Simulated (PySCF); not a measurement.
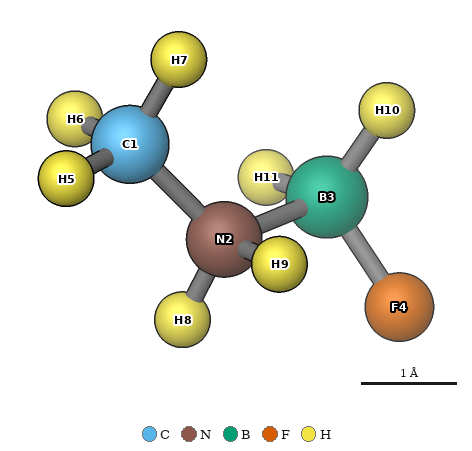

Figure 1. The structure as given in the input (ball-and-stick view, seen at a tilt; atoms are numbered from 1 in the order of the input). Bond lengths as drawn: B–F 1.39 Å, B–H 1.19 Å, B–N 1.67 Å, C–H 1.09 Å, C–N 1.46 Å and H–N 1.02 Å.

CH7BFN: property calculation

- system: CH7BFN
- method: B3LYP/def2-SVP, RKS (PySCF 2.14.0)

The geometry comes from this level: GFN2-xTB.

Input (job.py)
```python
import numpy
from pyscf import gto, scf, dft, lo

system = gto.Mole()
system.atom = 'mol.xyz'
system.max_memory = 1860
system.verbose = 4
system.spin = 0
system.basis = 'def2-svp'
system.build()

ks = dft.RKS(system, xc='b3lyp')
ks.grids.level = 2
ks.conv_tol = 1e-10
ks.kernel()
if not ks.converged:
    ks = ks.newton().run(ks.mo_coeff, ks.mo_occ)

etot = ks.e_tot
print('E = %.10f Eh' % etot)
ks.analyze()
quad = ks.quad_moment()
occ = ks.mo_coeff[:, ks.mo_occ > 0]
iaos = lo.vec_lowdin(lo.iao.iao(system, occ), ks.get_ovlp())
c = iaos.T @ ks.get_ovlp() @ occ
pop_iao, q_iao = scf.hf.mulliken_pop(lo.iao.reference_mol(system), (c * ks.mo_occ[ks.mo_occ > 0]) @ c.T, numpy.eye(c.shape[0]), verbose=0)
print('IAO charges', numpy.round(q_iao, 4))
```

File mol.xyz
```
11
CH7BFN
C     -0.497000     1.213290    -0.246140
N      0.201500     0.182430     0.509200
B      0.298530    -1.319990    -0.212800
F      0.995190    -2.032340     0.758220
H     -0.522970     2.165850     0.286970
H     -1.515010     0.881100    -0.440260
H      0.001930     1.349950    -1.203590
H     -0.247500     0.006690     1.404520
H      1.167050     0.444640     0.692100
H      0.937810    -1.180250    -1.207580
H     -0.819540    -1.711380    -0.340640
```

Hardware: 1 thread of Arm Neoverse V1, 24 GiB of memory available, shared host.

Command:
```bash
OMP_NUM_THREADS=1 python job.py
```

The program's output
```
PySCF version 2.14.0

[INPUT] num. atoms = 11
[INPUT] num. electrons = 34
[INPUT] charge = 0
[INPUT] spin (= nelec alpha-beta = 2S) = 0
[INPUT] symmetry False subgroup None
[INPUT] Mole.unit = angstrom
[INPUT] Symbol           X                Y                Z      unit          X                Y                Z       unit  Magmom
[INPUT]  1 C     -0.497000000000   1.213290000000  -0.246140000000 AA   -0.939193883909   2.292785809674  -0.465137188300 Bohr   0.0
[INPUT]  2 N      0.201500000000   0.182430000000   0.509200000000 AA    0.380779814100   0.344742736904   0.962248542629 Bohr   0.0
[INPUT]  3 B      0.298530000000  -1.319990000000  -0.212800000000 AA    0.564139939966  -2.494419587165  -0.402133719307 Bohr   0.0
[INPUT]  4 F      0.995190000000  -2.032340000000   0.758220000000 AA    1.880636541906  -3.840565991999   1.432828142168 Bohr   0.0
[INPUT]  5 H     -0.522970000000   2.165850000000   0.286970000000 AA   -0.988270071364   4.092863326889   0.542294705966 Bohr   0.0
[INPUT]  6 H     -1.515010000000   0.881100000000  -0.440260000000 AA   -2.862953975977   1.665037688354  -0.831970823601 Bohr   0.0
[INPUT]  7 H      0.001930000000   1.349950000000  -1.203590000000 AA    0.003647171420   2.551035781857  -2.274455466265 Bohr   0.0
[INPUT]  8 H     -0.247500000000   0.006690000000   1.404520000000 AA   -0.467707215830   0.012642267773   2.654158136474 Bohr   0.0
[INPUT]  9 H      1.167050000000   0.444640000000   0.692100000000 AA    2.205404873674   0.840247824027   1.307879450811 Bohr   0.0
[INPUT] 10 H      0.937810000000  -1.180250000000  -1.207580000000 AA    1.772204056878  -2.230349258518  -2.281995473502 Bohr   0.0
[INPUT] 11 H     -0.819540000000  -1.711380000000  -0.340640000000 AA   -1.548706148126  -3.234039495058  -0.643716307072 Bohr   0.0

nuclear repulsion = 126.643785669523
number of shells = 45
number of NR pGTOs = 145
number of NR cGTOs = 91
basis = def2-svp
ecp = {}

******** <class 'pyscf.dft.rks.RKS'> ********
method = RKS
initial guess = minao
damping factor = 0
level_shift factor = 0
DIIS = <class 'pyscf.scf.diis.CDIIS'>
diis_start_cycle = 1
diis_space = 8
diis_damp = 0
SCF conv_tol = 1e-10
SCF conv_tol_grad = None
SCF max_cycles = 50
direct_scf = True
direct_scf_tol = 1e-13
XC library pyscf.dft.libxc version 7.0.0
    S. Lehtola, C. Steigemann, M. J.T. Oliveira, and M. A.L. Marques.,  SoftwareX 7, 1–5 (2018)
XC functionals = b3lyp
    P. J. Stephens, F. J. Devlin, C. F. Chabalowski, and M. J. Frisch.,  J. Phys. Chem. 98, 11623 (1994)
radial grids:
    Treutler-Ahlrichs [JCP 102, 346 (1995); DOI:10.1063/1.469408] (M4) radial grids

becke partition: Becke, JCP 88, 2547 (1988); DOI:10.1063/1.454033
pruning grids: <function nwchem_prune>
grids dens level: 2
symmetrized grids: False
atomic radii adjust function: <function treutler_atomic_radii_adjust>
small_rho_cutoff = 0
Set gradient conv threshold to 1e-05
Initial guess from minao.
tot grids = 82616
init E= -221.750269027246
  HOMO = -0.356013234328019  LUMO = 0.00628124663529439  gap/eV = 9.85853
cycle= 1 E= -221.592349955261  delta_E= 0.158  |g|= 0.567  |ddm|= 2.99
  HOMO = -0.150703393066146  LUMO = 0.0138704476317435  gap/eV = 4.47828
cycle= 2 E= -221.543171585215  delta_E= 0.0492  |g|= 0.841  |ddm|= 1.71
  HOMO = -0.242345987993275  LUMO = 0.0172143579967852  gap/eV = 7.06300
cycle= 3 E= -221.657261646332  delta_E= -0.114  |g|= 0.0755  |ddm|= 1.09
  HOMO = -0.257827227408204  LUMO = 0.0184892213444341  gap/eV = 7.51895
cycle= 4 E= -221.658521888769  delta_E= -0.00126  |g|= 0.0239  |ddm|= 0.0924
  HOMO = -0.256740061533275  LUMO = 0.0203606733206052  gap/eV = 7.54030
cycle= 5 E= -221.658655747205  delta_E= -0.000134  |g|= 0.00698  |ddm|= 0.0281
  HOMO = -0.256398122893878  LUMO = 0.019825783891934  gap/eV = 7.51644
cycle= 6 E= -221.658666374398  delta_E= -1.06e-05  |g|= 0.00227  |ddm|= 0.00713
  HOMO = -0.256473497600705  LUMO = 0.019854942838426  gap/eV = 7.51928
cycle= 7 E= -221.658667448036  delta_E= -1.07e-06  |g|= 0.000385  |ddm|= 0.00185
  HOMO = -0.256478623302313  LUMO = 0.0198571115703294  gap/eV = 7.51948
cycle= 8 E= -221.658667478453  delta_E= -3.04e-08  |g|= 0.000112  |ddm|= 0.000378
  HOMO = -0.256467990327809  LUMO = 0.019858092130943  gap/eV = 7.51922
cycle= 9 E= -221.65866748148  delta_E= -3.03e-09  |g|= 1.27e-05  |ddm|= 0.000106
  HOMO = -0.256469868833836  LUMO = 0.0198574750683322  gap/eV = 7.51925
cycle= 10 E= -221.658667481517  delta_E= -3.68e-11  |g|= 1.73e-06  |ddm|= 1.78e-05
  HOMO = -0.25646962894245  LUMO = 0.0198577479442044  gap/eV = 7.51925
```

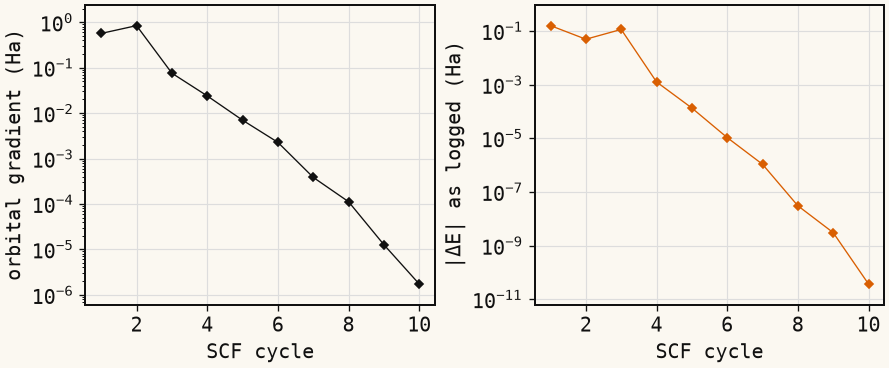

Figure 2. Convergence of the self-consistent field: orbital gradient and size of the energy change against the SCF cycle. The residual falls almost steadily, with no more than small rises.

```
Extra cycle  E= -221.65866748152  delta_E= -3.07e-12  |g|= 1.38e-06  |ddm|= 3.77e-06
converged SCF energy = -221.65866748152
E = -221.6586674815 Eh
**** SCF Summaries ****
Total Energy =                        -221.658667481520297
Nuclear Repulsion Energy =             126.643785669522899
One-electron Energy =                 -553.500287599415742
Two-electron Energy =                  205.197834448372532
Two-electron Coulomb Energy =          234.751471433030986
DFT Exchange-Correlation Energy =      -29.553636984658464
HOMO-LUMO gap [eV] =                     7.519250920356770
**** MO energy ****
MO #1   energy= -24.6005809522752  occ= 2
MO #2   energy= -14.4039824067125  occ= 2
MO #3   energy= -10.2494416853503  occ= 2
MO #4   energy= -6.73626356493379  occ= 2
MO #5   energy= -1.09443967683546  occ= 2
MO #6   energy= -0.95907606470909  occ= 2
MO #7   energy= -0.716400070971467 occ= 2
MO #8   energy= -0.574623953005397 occ= 2
MO #9   energy= -0.536901375148929 occ= 2
MO #10  energy= -0.505401224842668 occ= 2
MO #11  energy= -0.452391834906626 occ= 2
MO #12  energy= -0.424853452663006 occ= 2
MO #13  energy= -0.39502465651163  occ= 2
MO #14  energy= -0.38312875755731  occ= 2
MO #15  energy= -0.37786433161732  occ= 2
MO #16  energy= -0.303720834027173 occ= 2
MO #17  energy= -0.25646962894245  occ= 2
MO #18  energy= 0.0198577479442044 occ= 0
MO #19  energy= 0.0677626472286086 occ= 0
MO #20  energy= 0.0753614764581445 occ= 0
MO #21  energy= 0.0980048926627881 occ= 0
MO #22  energy= 0.122403830314478  occ= 0
MO #23  energy= 0.143464305988497  occ= 0
MO #24  energy= 0.16845650711946   occ= 0
MO #25  energy= 0.191272715512163  occ= 0
MO #26  energy= 0.234506420486451  occ= 0
MO #27  energy= 0.242816605069757  occ= 0
MO #28  energy= 0.292915986059875  occ= 0
MO #29  energy= 0.31335031560263   occ= 0
MO #30  energy= 0.346714600745946  occ= 0
MO #31  energy= 0.388720580748795  occ= 0
MO #32  energy= 0.425924167197457  occ= 0
MO #33  energy= 0.505263569102846  occ= 0
MO #34  energy= 0.567162488052051  occ= 0
MO #35  energy= 0.58065773493474   occ= 0
MO #36  energy= 0.584222935337279  occ= 0
MO #37  energy= 0.630452179670915  occ= 0
MO #38  energy= 0.636492751888708  occ= 0
MO #39  energy= 0.643401020295786  occ= 0
MO #40  energy= 0.696844168757715  occ= 0
MO #41  energy= 0.711118288250296  occ= 0
MO #42  energy= 0.762025401163379  occ= 0
MO #43  energy= 0.789394919268043  occ= 0
MO #44  energy= 0.792534121549241  occ= 0
MO #45  energy= 0.929220650773545  occ= 0
MO #46  energy= 0.998151826314997  occ= 0
MO #47  energy= 1.0419080346729    occ= 0
MO #48  energy= 1.14542586255459   occ= 0
MO #49  energy= 1.2080348524671    occ= 0
MO #50  energy= 1.27508708825422   occ= 0
MO #51  energy= 1.30815698203934   occ= 0
MO #52  energy= 1.34331277501474   occ= 0
MO #53  energy= 1.37916776416754   occ= 0
MO #54  energy= 1.38749900071771   occ= 0
MO #55  energy= 1.4489306204147    occ= 0
MO #56  energy= 1.46053582331922   occ= 0
MO #57  energy= 1.49488696853973   occ= 0
MO #58  energy= 1.55838003988343   occ= 0
MO #59  energy= 1.64169283491343   occ= 0
MO #60  energy= 1.68262983254992   occ= 0
MO #61  energy= 1.74338272435109   occ= 0
MO #62  energy= 1.75543184381338   occ= 0
MO #63  energy= 1.76015266299996   occ= 0
MO #64  energy= 1.77591321531664   occ= 0
MO #65  energy= 1.8027023623134    occ= 0
MO #66  energy= 1.87576916796832   occ= 0
MO #67  energy= 1.88004497535173   occ= 0
MO #68  energy= 1.9749701593572    occ= 0
MO #69  energy= 1.98421478617335   occ= 0
MO #70  energy= 2.04233153113515   occ= 0
MO #71  energy= 2.05664817715296   occ= 0
MO #72  energy= 2.10980660622835   occ= 0
MO #73  energy= 2.24311345343935   occ= 0
MO #74  energy= 2.28657180415762   occ= 0
MO #75  energy= 2.34669916106902   occ= 0
MO #76  energy= 2.40748728122428   occ= 0
MO #77  energy= 2.58398105522716   occ= 0
MO #78  energy= 2.59267647509515   occ= 0
MO #79  energy= 2.5977423466561    occ= 0
MO #80  energy= 2.66602274745246   occ= 0
MO #81  energy= 2.70140815853807   occ= 0
MO #82  energy= 2.89387467331697   occ= 0
MO #83  energy= 2.95779949740299   occ= 0
MO #84  energy= 2.96200972580975   occ= 0
MO #85  energy= 3.09503128251476   occ= 0
MO #86  energy= 3.18469307761354   occ= 0
MO #87  energy= 3.23805457925254   occ= 0
MO #88  energy= 3.34560537802274   occ= 0
MO #89  energy= 3.42174805756749   occ= 0
MO #90  energy= 3.46446866317027   occ= 0
MO #91  energy= 3.77804320429203   occ= 0
 ** Mulliken pop on meta-lowdin orthogonal AOs  **
 ** Mulliken pop  **
pop of  0 C 1s            1.99984
pop of  0 C 2s            1.00022
pop of  0 C 3s            0.00478
pop of  0 C 2px           1.08969
pop of  0 C 2py           0.99769
pop of  0 C 2pz           1.06884
pop of  0 C 3px           0.00469
pop of  0 C 3py           0.00576
pop of  0 C 3pz           0.00496
pop of  0 C 3dxy          0.00110
pop of  0 C 3dyz          0.00168
pop of  0 C 3dz^2         0.00103
pop of  0 C 3dxz          0.00125
pop of  0 C 3dx2-y2       0.00136
pop of  1 N 1s            1.99988
pop of  1 N 2s            1.24997
pop of  1 N 3s            0.00274
pop of  1 N 2px           1.23561
pop of  1 N 2py           1.38081
pop of  1 N 2pz           1.29523
pop of  1 N 3px           0.00326
pop of  1 N 3py           0.00113
pop of  1 N 3pz           0.00301
pop of  1 N 3dxy          0.00107
pop of  1 N 3dyz          0.00051
pop of  1 N 3dz^2         0.00146
pop of  1 N 3dxz          0.00116
pop of  1 N 3dx2-y2       0.00097
pop of  2 B 1s            1.99963
pop of  2 B 2s            0.80161
pop of  2 B 3s            0.00805
pop of  2 B 2px           0.87620
pop of  2 B 2py           0.50714
pop of  2 B 2pz           0.70984
pop of  2 B 3px           0.01355
pop of  2 B 3py           0.01065
pop of  2 B 3pz           0.01427
pop of  2 B 3dxy          0.00115
pop of  2 B 3dyz          0.00218
pop of  2 B 3dz^2         0.00238
pop of  2 B 3dxz          0.00223
pop of  2 B 3dx2-y2       0.00284
pop of  3 F 1s            1.99996
pop of  3 F 2s            1.78388
pop of  3 F 3s            0.00305
pop of  3 F 2px           1.88687
pop of  3 F 2py           1.87177
pop of  3 F 2pz           1.82477
pop of  3 F 3px           0.00175
pop of  3 F 3py           0.00108
pop of  3 F 3pz           0.00090
pop of  3 F 3dxy          0.00079
pop of  3 F 3dyz          0.00122
pop of  3 F 3dz^2         0.00051
pop of  3 F 3dxz          0.00114
pop of  3 F 3dx2-y2       0.00033
pop of  4 H 1s            0.88931
pop of  4 H 2s            0.00788
pop of  4 H 2px           0.00006
pop of  4 H 2py           0.00100
pop of  4 H 2pz           0.00023
pop of  5 H 1s            0.86761
pop of  5 H 2s            0.00907
pop of  5 H 2px           0.00104
pop of  5 H 2py           0.00013
pop of  5 H 2pz           0.00012
pop of  6 H 1s            0.86772
pop of  6 H 2s            0.00906
pop of  6 H 2px           0.00019
pop of  6 H 2py           0.00006
pop of  6 H 2pz           0.00103
pop of  7 H 1s            0.74709
pop of  7 H 2s            0.01213
pop of  7 H 2px           0.00032
pop of  7 H 2py           0.00062
pop of  7 H 2pz           0.00110
pop of  8 H 1s            0.74725
pop of  8 H 2s            0.01207
pop of  8 H 2px           0.00138
pop of  8 H 2py           0.00039
pop of  8 H 2pz           0.00026
pop of  9 H 1s            1.06078
pop of  9 H 2s            0.00383
pop of  9 H 2px           0.00073
pop of  9 H 2py           0.00008
pop of  9 H 2pz           0.00123
pop of  10 H 1s           1.06093
pop of  10 H 2s           0.00382
pop of  10 H 2px          0.00138
pop of  10 H 2py          0.00053
pop of  10 H 2pz          0.00013
 ** Mulliken atomic charges  **
charge of    0C =     -0.18290
charge of    1N =     -0.17680
charge of    2B =      0.04827
charge of    3F =     -0.37802
charge of    4H =      0.10153
charge of    5H =      0.12203
charge of    6H =      0.12193
charge of    7H =      0.23875
charge of    8H =      0.23866
charge of    9H =     -0.06666
charge of   10H =     -0.06679
Dipole moment(X, Y, Z, Debye): -0.96003,  5.48098,  1.41746
Traceless quadrupole moment (Debye*A):

IAO charges [-0.2866 -0.2937  0.1038 -0.4131  0.1388  0.1602  0.1601  0.2822  0.2821
 -0.0669 -0.067 ]
```

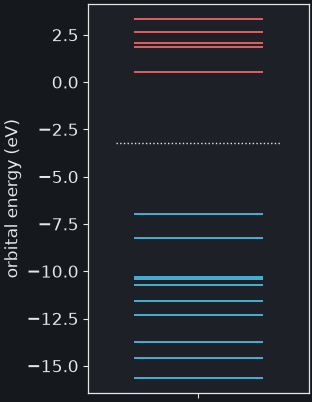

Figure 3. Orbital energies near the frontier; the dotted line parts filled from empty levels, and levels within 0.02 eV of each other stand side by side. Highest filled −6.98 eV, lowest empty 0.54 eV, 7.52 eV apart.

Summary

| quantity | value |
| --- | --- |
| outcome | converged |
| total energy | −221.658667 hartree |
| basis functions | 91 |
| HOMO | −6.98 eV |
| LUMO | 0.54 eV |
| dipole moment | 5.74 D |
| wall time | 7.5 s |
| peak memory | 0.43 GiB |
